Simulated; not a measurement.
## Geometry relaxation, with input and output: C$_{4}$H$_{3}$N

The run: geometry relaxation of C$_{4}$H$_{3}$N. Method and program: RKS PBE-D4/def2-SVP.

Figures and captions count atoms from 1; the log counts them from 0 in places.

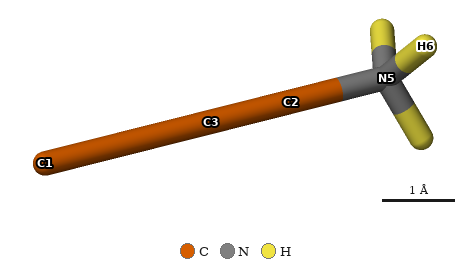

The structure as given in the input (stick view, seen at a tilt; atoms are numbered from 1 in the order of the input). Bond lengths as drawn: C–C 1.16 to 1.37 Å, C–N 1.44 Å and H–N 1.02 Å.

## Input file
```yaml
crystal:
  periodic: [false, false, false]
  atoms:
    - {symbol: C, position_ang: [1.279559, 1.998606, -2.778819]}
    - {symbol: C, position_ang: [-0.025783, -0.039486, 0.055119]}
    - {symbol: C, position_ang: [0.395977, 0.619666, -0.861116]}
    - {symbol: C, position_ang: [0.874703, 1.366947, -1.900276]}
    - {symbol: N, position_ang: [-0.530351, -0.828730, 1.152093]}
    - {symbol: H, position_ang: [-0.461271, -0.310881, 2.028141]}
    - {symbol: H, position_ang: [0.003187, -1.692827, 1.247341]}
    - {symbol: H, position_ang: [-1.509211, -1.071344, 0.999212]}
basis:
  gaussian: {orbitals: def2-SVP}
hamiltonian: {xc: pbe, dispersion: d4}
relax: {f_tol: 0.03, max_steps: 250}
```

Machine: 2 threads of Intel Xeon @ 2.50GHz, 11 GiB of memory available, shared host.

Launch command:
```bash
dft run in.yaml --threads 2 --pin off --events-out ev --progress --plain --max-ram 4352MiB
```

## The program's output
```
Functional definition: PBE
  name "PBE"
  cite "Perdew, Burke & Ernzerhof, Phys. Rev. Lett. 77, 3865 (1996) doi:10.1103/PhysRevLett.77.3865"
  parent pbe
  parameter kappa = 0.804
  parameter beta = 0.06672455060314922
  exchange = pbe_x(kappa = kappa, mu = beta*pi^2/3)
  correlation = pbe_c(beta = beta)
978 factors; their error is unknown
mean field evaluation 1: about -5653.3032 eV, gradient 6.6e1 eV
mean field evaluation 2: about -5373.7181 eV, gradient 1.9e2 eV
mean field evaluation 4: about -5666.3620 eV, gradient 1.8e1 eV
mean field evaluation 8: about -5667.1411 eV, gradient 2.7e0 eV
mean field evaluation 16: about -5667.1159 eV, gradient 1.4e-3 eV
mean field -5667.11593783 eV, -208.2626694060 hartree, gradient 3.7e-5 eV, S^2 0.000000; 1 other end points of the search recorded, 0 dependent functions left out
the calculation of the forces begins
reference -5667.11596506 eV, -208.2626704069 hartree; 17, 17 occupied and 68, 68 virtual orbitals, 978 factors
relax step   1: F+E_penalty+E_count = -5667.24849642 eV  Δ(F+E_penalty+E_count) = +0.000e0 eV  max|allowed force component| = 1.065e1 eV/Å  Δτ_max = 0.0000 Å  (37 SCF iters, accepted)
these checks for a lower state are left out or cut short: starts, cluster_reference, orbital_swaps, neighbouring_geometries, increment
978 factors; their error is unknown
mean field -5667.99098700 eV, -208.2948268700 hartree, gradient 1.2e-5 eV, S^2 0.000000; 0 other end points of the search recorded, 0 dependent functions left out
[... from here on the field's lines of each further geometry are left out, up to the last ...]
relax step   2: F+E_penalty+E_count = -5668.12192788 eV  Δ(F+E_penalty+E_count) = -8.734e-1 eV  max|allowed force component| = 1.333e0 eV/Å  Δτ_max = 0.1060 Å  (33 SCF iters, accepted)
relax step   3: F+E_penalty+E_count = -5668.15855364 eV  Δ(F+E_penalty+E_count) = -3.663e-2 eV  max|allowed force component| = 6.596e-1 eV/Å  Δτ_max = 0.0147 Å  (30 SCF iters, accepted)
relax step   4: F+E_penalty+E_count = -5668.16836464 eV  Δ(F+E_penalty+E_count) = -9.811e-3 eV  max|allowed force component| = 1.753e-1 eV/Å  Δτ_max = 0.0154 Å  (33 SCF iters, accepted)
relax step   5: F+E_penalty+E_count = -5668.16810732 eV  Δ(F+E_penalty+E_count) = +2.573e-4 eV  max|allowed force component| = 2.790e-1 eV/Å  Δτ_max = 0.0046 Å  (34 SCF iters, rejected (line search))
relax step   6: F+E_penalty+E_count = -5668.16894723 eV  Δ(F+E_penalty+E_count) = -5.826e-4 eV  max|allowed force component| = 1.420e-2 eV/Å  Δτ_max = 0.0023 Å  (33 SCF iters, accepted)
relax step   7: F+E_penalty+E_count = -5668.16970303 eV  Δ(F+E_penalty+E_count) = -7.558e-4 eV  max|allowed force component| = 2.928e-2 eV/Å  Δτ_max = 0.0312 Å  (31 SCF iters, accepted)
relax step   8: F+E_penalty+E_count = -5668.17211345 eV  Δ(F+E_penalty+E_count) = -2.410e-3 eV  max|allowed force component| = 5.142e-2 eV/Å  Δτ_max = 0.0324 Å  (32 SCF iters, accepted)
relax step   9: F+E_penalty+E_count = -5668.18218170 eV  Δ(F+E_penalty+E_count) = -1.007e-2 eV  max|allowed force component| = 1.340e-1 eV/Å  Δτ_max = 0.0695 Å  (31 SCF iters, accepted)
relax step  10: F+E_penalty+E_count = -5668.19031011 eV  Δ(F+E_penalty+E_count) = -8.128e-3 eV  max|allowed force component| = 2.643e-1 eV/Å  Δτ_max = 0.0379 Å  (31 SCF iters, accepted)
relax step  11: F+E_penalty+E_count = -5668.21144084 eV  Δ(F+E_penalty+E_count) = -2.113e-2 eV  max|allowed force component| = 7.503e-1 eV/Å  Δτ_max = 0.1184 Å  (37 SCF iters, accepted)
relax step  12: F+E_penalty+E_count = -5668.23724317 eV  Δ(F+E_penalty+E_count) = -2.580e-2 eV  max|allowed force component| = 1.221e0 eV/Å  Δτ_max = 0.1914 Å  (37 SCF iters, accepted)
relax step  13: F+E_penalty+E_count = -5668.33641162 eV  Δ(F+E_penalty+E_count) = -9.917e-2 eV  max|allowed force component| = 7.025e-1 eV/Å  Δτ_max = 0.2000 Å  (39 SCF iters, accepted)
relax step  14: F+E_penalty+E_count = -5668.35278553 eV  Δ(F+E_penalty+E_count) = -1.637e-2 eV  max|allowed force component| = 3.869e-1 eV/Å  Δτ_max = 0.0807 Å  (33 SCF iters, accepted)
relax step  15: F+E_penalty+E_count = -5668.35535435 eV  Δ(F+E_penalty+E_count) = -2.569e-3 eV  max|allowed force component| = 2.503e-1 eV/Å  Δτ_max = 0.0678 Å  (32 SCF iters, accepted)
relax step  16: F+E_penalty+E_count = -5668.35792140 eV  Δ(F+E_penalty+E_count) = -2.567e-3 eV  max|allowed force component| = 4.366e-2 eV/Å  Δτ_max = 0.0372 Å  (32 SCF iters, accepted)
the calculation of the forces begins
reference -5668.22337454 eV, -208.3033669546 hartree; 17, 17 occupied and 68, 68 virtual orbitals, 978 factors
relax step  17: F+E_penalty+E_count = -5668.35815917 eV  Δ(F+E_penalty+E_count) = -2.378e-4 eV  max|allowed force component| = 2.373e-2 eV/Å  Δτ_max = 0.0049 Å  (33 SCF iters, accepted)
978 factors; their error is unknown
mean field evaluation 160: about -5668.2233 eV, gradient 1.4e-4 eV
```

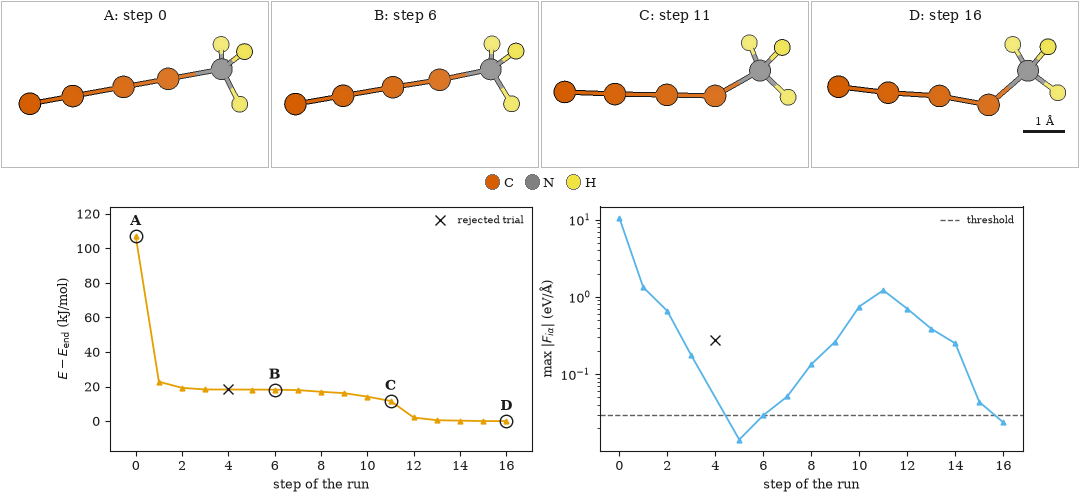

Frames of the relaxation (ball-and-stick view, seen at a tilt) above the curves, on which the letters mark them (the first geometry is step 0 here and step 1 in the log).

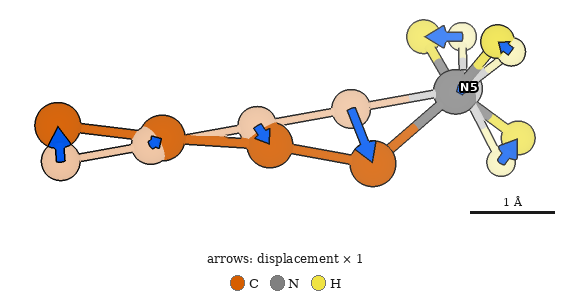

Start (faint) and end (solid) with the displacements as blue arrows, at true length (ball-and-stick view, seen at a tilt). The two geometries are laid on each other by the best rigid fit. After 16 geometry steps the energy has fallen by 107.1 kJ/mol. Largest force component: 11 eV/Å at the start, 0.024 eV/Å at the end. The line search rejected the trial step at point 4 (counted from 0) and went back. The atom that moves furthest after the best rigid fit is C2 (0.72 Å). Largest moves by element: C 0.72 Å, H 0.47 Å, N 0.11 Å. Among the contacts that change: C1–C4 1.155 → 1.288 Å, C2–C3 1.205 → 1.278 Å, C3–C4 1.367 → 1.330 Å, N5–H7 1.020 → 1.047 Å. Among the angles that change: C3–C2–N5 180.0° → 130.2°, C2–C3–C4 180.0° → 173.1°, C2–N5–H7 110.6° → 114.5°. (Atoms are counted from 1 in the order of the input.)

```
mean field -5668.22334672 eV, -208.3033659324 hartree, gradient 1.9e-5 eV, S^2 0.000000; 1 other end points of the search recorded, 0 dependent functions left out
the calculation of the forces begins
reference -5668.22337454 eV, -208.3033669546 hartree; 17, 17 occupied and 68, 68 virtual orbitals, 978 factors
Total energy: -5668.35818699 eV, -208.3083212206 hartree
Atom 0 at     1.659039     1.802419    -2.628147 Å, force     0.003723    -0.009301     0.012063 eV/Å
Atom 1 at    -0.715679     0.156697    -0.022763 Å, force     0.000982    -0.009597    -0.002460 eV/Å
Atom 2 at     0.124376     0.660726    -0.842801 Å, force     0.009353     0.023733    -0.013906 eV/Å
Atom 3 at     0.872998     1.259241    -1.764208 Å, force    -0.011197     0.004835    -0.008271 eV/Å
Atom 4 at    -0.513595    -0.768111     1.065355 Å, force    -0.011493    -0.019346     0.002820 eV/Å
Atom 5 at    -0.268762    -0.287335     1.959173 Å, force     0.003960     0.001904     0.001904 eV/Å
Atom 6 at     0.243011    -1.473247     0.901706 Å, force    -0.008232     0.002799     0.004026 eV/Å
Atom 7 at    -1.374578    -1.308439     1.273380 Å, force     0.012903     0.004972     0.003825 eV/Å
Dipole moment:    -0.697763    -1.525647     2.058169 e Å
```

## Trajectory as extended XYZ (Å, eV, eV/Å), 13 of the 17 frames kept, from step=1 to step=17
```
8
Properties=species:S:1:pos:R:3:forces:R:3 step=1 energy=-5667.24850
C     1.2796    1.9986   -2.7788    4.6028   7.1815  -9.9882
C    -0.0258   -0.0395    0.0551   -1.8300  -2.8575   3.9728
C     0.3960    0.6197   -0.8611    1.6544   2.5813  -3.5899
C     0.8747    1.3669   -1.9003   -4.9089  -7.6577  10.6512
N    -0.5304   -0.8287    1.1521    1.0214   1.5964  -2.2188
H    -0.4613   -0.3109    2.0281   -0.0205   0.3040   0.8855
H     0.0032   -1.6928    1.2473    0.3600  -0.8289   0.2458
H    -1.5092   -1.0713    0.9992   -0.8793  -0.3190   0.0417
8
Properties=species:S:1:pos:R:3:forces:R:3 step=2 energy=-5668.12193
C     1.3166    2.0566   -2.8594    0.3046   0.4756  -0.6613
C    -0.0362   -0.0558    0.0778   -0.4333  -0.6750   0.9389
C     0.3986    0.6236   -0.8667    0.3865   0.6007  -0.8363
C     0.8722    1.3632   -1.8950   -0.5103  -0.7954   1.1065
N    -0.5319   -0.8312    1.1556    0.6137   0.9588  -1.3328
H    -0.4677   -0.3168    2.0525   -0.0668   0.0084   0.4278
H     0.0014   -1.7127    1.2638    0.0610  -0.3723   0.2130
H    -1.5262   -1.0849    1.0131   -0.3553  -0.2008   0.1442
8
Properties=species:S:1:pos:R:3:forces:R:3 step=4 energy=-5668.16837
C     1.3199    2.0621   -2.8669   -0.0632  -0.0985   0.1370
C    -0.0359   -0.0555    0.0773    0.0188   0.0307  -0.0423
C     0.4018    0.6283   -0.8734   -0.0322  -0.0517   0.0715
C     0.8704    1.3602   -1.8910    0.0806   0.1261  -0.1753
N    -0.5214   -0.8148    1.1328    0.0376   0.0585  -0.0814
H    -0.4735   -0.3269    2.0618   -0.0154  -0.0274   0.0254
H    -0.0058   -1.7188    1.2756   -0.0191  -0.0164   0.0316
H    -1.5287   -1.0927    1.0255   -0.0071  -0.0213   0.0336
8
Properties=species:S:1:pos:R:3:forces:R:3 step=5 energy=-5668.16811 accepted=F
C     1.3179    2.0600   -2.8633    0.1235   0.1928  -0.2680
C    -0.0352   -0.0543    0.0753   -0.0039  -0.0058   0.0072
C     0.4027    0.6286   -0.8744    0.0169   0.0310  -0.0403
C     0.8716    1.3616   -1.8930   -0.1274  -0.2017   0.2790
N    -0.5201   -0.8126    1.1298   -0.0086  -0.0150   0.0204
H    -0.4745   -0.3293    2.0619    0.0009   0.0043   0.0044
H    -0.0079   -1.7184    1.2776    0.0040  -0.0050  -0.0004
H    -1.5277   -1.0936    1.0279   -0.0055  -0.0005  -0.0022
8
Properties=species:S:1:pos:R:3:forces:R:3 step=6 energy=-5668.16895
C     1.3196    2.0617   -2.8663   -0.0021  -0.0033   0.0046
C    -0.0355   -0.0547    0.0761   -0.0020  -0.0021   0.0031
C     0.4022    0.6287   -0.8740    0.0011   0.0014  -0.0019
C     0.8710    1.3611   -1.8922    0.0058   0.0087  -0.0122
N    -0.5206   -0.8135    1.1310    0.0065   0.0100  -0.0142
H    -0.4743   -0.3288    2.0625   -0.0047  -0.0110   0.0016
H    -0.0072   -1.7190    1.2772   -0.0087   0.0009   0.0083
H    -1.5284   -1.0936    1.0274    0.0043  -0.0046   0.0106
8
Properties=species:S:1:pos:R:3:forces:R:3 step=8 energy=-5668.17211
C     1.3419    2.0541   -2.8620    0.0110  -0.0017  -0.0003
C    -0.0942   -0.0337    0.0636   -0.0514   0.0367  -0.0314
C     0.3938    0.6319   -0.8760    0.0054  -0.0289   0.0345
C     0.8813    1.3578   -1.8904    0.0021  -0.0141   0.0167
N    -0.5206   -0.8132    1.1305   -0.0276   0.0097  -0.0177
H    -0.4638   -0.3322    2.0634    0.0164   0.0001  -0.0024
H     0.0122   -1.7116    1.2618    0.0230   0.0108  -0.0193
H    -1.5238   -1.1113    1.0510    0.0212  -0.0126   0.0199
8
Properties=species:S:1:pos:R:3:forces:R:3 step=9 energy=-5668.18218
C     1.3611    2.0469   -2.8575    0.0386   0.0134  -0.0254
C    -0.1584   -0.0107    0.0500   -0.0590   0.1243  -0.1340
C     0.3900    0.6329   -0.8763   -0.0538  -0.0929   0.1279
C     0.8945    1.3527   -1.8872   -0.0178  -0.0751   0.0961
N    -0.5219   -0.8115    1.1285   -0.0077  -0.0352   0.0054
H    -0.4525   -0.3360    2.0633    0.0344   0.0257  -0.0195
H     0.0323   -1.7021    1.2447    0.0374   0.0514  -0.0638
H    -1.5183   -1.1302    1.0762    0.0279  -0.0116   0.0133
8
Properties=species:S:1:pos:R:3:forces:R:3 step=10 energy=-5668.19031
C     1.3855    2.0312   -2.8453    0.0272  -0.0023  -0.0037
C    -0.1888   -0.0007    0.0471   -0.2643   0.0856  -0.0383
C     0.3664    0.6369   -0.8747    0.1355   0.0200  -0.0617
C     0.8931    1.3471   -1.8802   -0.0206  -0.0228   0.0346
N    -0.5271   -0.8085    1.1255    0.1424  -0.0820   0.0610
H    -0.4383   -0.3333    2.0586   -0.0132  -0.0025  -0.0015
H     0.0530   -1.6843    1.2185   -0.0126   0.0077  -0.0066
H    -1.5170   -1.1465    1.0921    0.0056  -0.0038   0.0161
8
Properties=species:S:1:pos:R:3:forces:R:3 step=12 energy=-5668.23724
C     1.5949    1.9095   -2.7541   -0.6193  -0.5408   0.8220
C    -0.4793    0.0999    0.0086   -1.0509  -0.2549   0.6215
C     0.1813    0.6825   -0.8808    1.2209   0.3395  -0.7397
C     0.8868    1.3144   -1.8403    0.0762   0.2917  -0.3765
N    -0.5362   -0.7914    1.1052    0.4574  -0.4141  -0.0846
H    -0.3430   -0.3293    2.0316   -0.0954  -0.0483  -0.1852
H     0.1942   -1.5730    1.0436   -0.5258   0.3390   0.0986
H    -1.4719   -1.2706    1.2280    0.5367   0.2879  -0.1561
8
Properties=species:S:1:pos:R:3:forces:R:3 step=13 energy=-5668.33641
C     1.6138    1.8470   -2.6754   -0.1488  -0.1433   0.2156
C    -0.6684    0.1564   -0.0237   -0.1840  -0.4193   0.5452
C     0.1728    0.6482   -0.8370    0.4402   0.5073  -0.7025
C     0.8828    1.2698   -1.7802    0.0937  -0.0174  -0.0179
N    -0.5101   -0.7707    1.0699    0.1343  -0.3674   0.0017
H    -0.2953   -0.3044    1.9766    0.0186   0.1254   0.0364
H     0.2287   -1.5303    0.9751   -0.2631   0.4170  -0.1633
H    -1.3975   -1.2740    1.2364   -0.0909  -0.1023   0.0849
8
Properties=species:S:1:pos:R:3:forces:R:3 step=14 energy=-5668.35279
C     1.6356    1.8215   -2.6550    0.0631   0.0254  -0.0477
C    -0.6854    0.1533   -0.0159    0.0891   0.1364  -0.2096
C     0.1573    0.6576   -0.8385   -0.2736  -0.1411   0.2164
C     0.8832    1.2636   -1.7729   -0.0205  -0.0221   0.0524
N    -0.5241   -0.7734    1.0748    0.3869  -0.0460  -0.1597
H    -0.2880   -0.2892    1.9690    0.0146  -0.0501   0.0278
H     0.2373   -1.4828    0.9105   -0.1930   0.1126   0.1395
H    -1.3890   -1.3087    1.2699   -0.0666  -0.0151  -0.0191
8
Properties=species:S:1:pos:R:3:forces:R:3 step=16 energy=-5668.35792
C     1.6586    1.8013   -2.6316    0.0077  -0.0124   0.0140
C    -0.7141    0.1600   -0.0205   -0.0015  -0.0117  -0.0123
C     0.1228    0.6653   -0.8431    0.0189  -0.0276   0.0254
C     0.8755    1.2589   -1.7646   -0.0341   0.0217  -0.0118
N    -0.5146   -0.7689    1.0650    0.0437  -0.0045  -0.0030
H    -0.2713   -0.2892    1.9598    0.0007   0.0017   0.0039
H     0.2441   -1.4740    0.9040   -0.0276   0.0248  -0.0066
H    -1.3741   -1.3113    1.2727   -0.0078   0.0079  -0.0095
8
Properties=species:S:1:pos:R:3:forces:R:3 step=17 energy=-5668.35816
C     1.6590    1.8024   -2.6281    0.0037  -0.0093   0.0121
C    -0.7157    0.1567   -0.0228    0.0010  -0.0096  -0.0025
C     0.1244    0.6607   -0.8428    0.0094   0.0237  -0.0139
C     0.8730    1.2592   -1.7642   -0.0112   0.0048  -0.0083
N    -0.5136   -0.7681    1.0654   -0.0115  -0.0193   0.0028
H    -0.2688   -0.2873    1.9592    0.0040   0.0019   0.0019
H     0.2430   -1.4732    0.9017   -0.0082   0.0028   0.0040
H    -1.3746   -1.3084    1.2734    0.0129   0.0050   0.0038
```

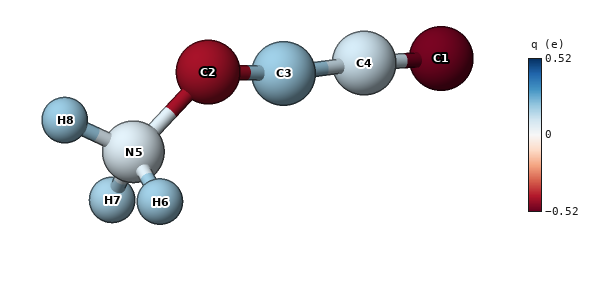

Mulliken charges, as the colour of each atom (ball-and-stick view, seen at a tilt; atoms are numbered from 1 in the order of the input). By element: C −0.50 to +0.19, N +0.08 and H +0.18 to +0.20 e.

## Summary

```tsv
quantity	value
outcome	converged
total energy	−5668.3582 eV
mean-field energy	−5668.2234 eV
dispersion energy	−0.1348 eV
SCF solution under orbital rotations	stable
largest force (length of the vector) at the end	0.029 eV/Å
dipole moment	12.75 D
wall time	27 s (CPU time 49 s)
peak memory	0.13 GiB
```
